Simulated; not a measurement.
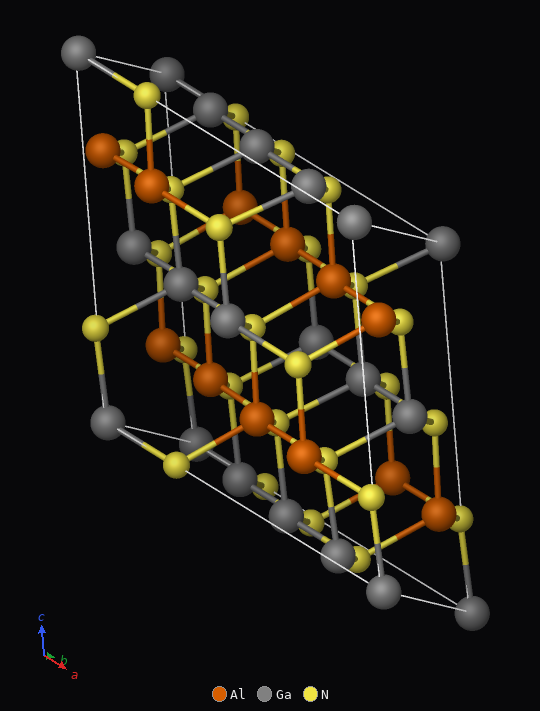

The crystal in a ball-and-stick representation, seen from a general direction. The frame is the simulation cell; atoms at its boundary are shown with their periodic copies. Cell: a = 7.751 Å, b = 7.751 Å, c = 7.751 Å, α = 109.37°, β = 109.37°, γ = 109.68°.

The structure is one of Al8Ga8N15. It is face-centred orthorhombic, space group Fmm2 (No. 42). In the cell are 8 Al, 8 Ga, 15 N, which makes 1 formula unit. N bonds to two Al and two Ga in a tetrahedral arrangement (about 1.9 Å to Al, 1.9 to 2.0 Å to Ga). Al takes three kinds of site: two a cell with three N in a trigonal pyramidal arrangement at about 1.9 Å; four a cell with four N in a tetrahedral arrangement at about 1.9 Å; two a cell with four N in a tetrahedral arrangement at about 1.9 Å. Ga takes three kinds of site: two a cell with three N in a trigonal pyramidal arrangement at about 2.0 Å; four a cell with four N in a tetrahedral arrangement at about 2.0 Å; two a cell with four N in a tetrahedral arrangement at about 1.9 Å. The bonds build a three-dimensional framework.

The model was built from a structure listed in the Materials Project, repeated into a supercell with a point defect put in. The atoms were relaxed in a fixed cell with DFT PBE, scalar-relativistic, plane waves, PAW.

Timing: the PBE relaxation behind this (31 atoms in its input) needed 20 s of wall time on 4 threads of Intel Xeon Platinum 8581C (Emerald Rapids), with a peak memory of 1.3 GiB. Command: `dft run input.yaml --threads 4 --pin off --max-ram 6144MiB --backend cpu --events-out ev --progress --plain --runs-dir out`. The host was shared, so the time is rough. The program was a development build.
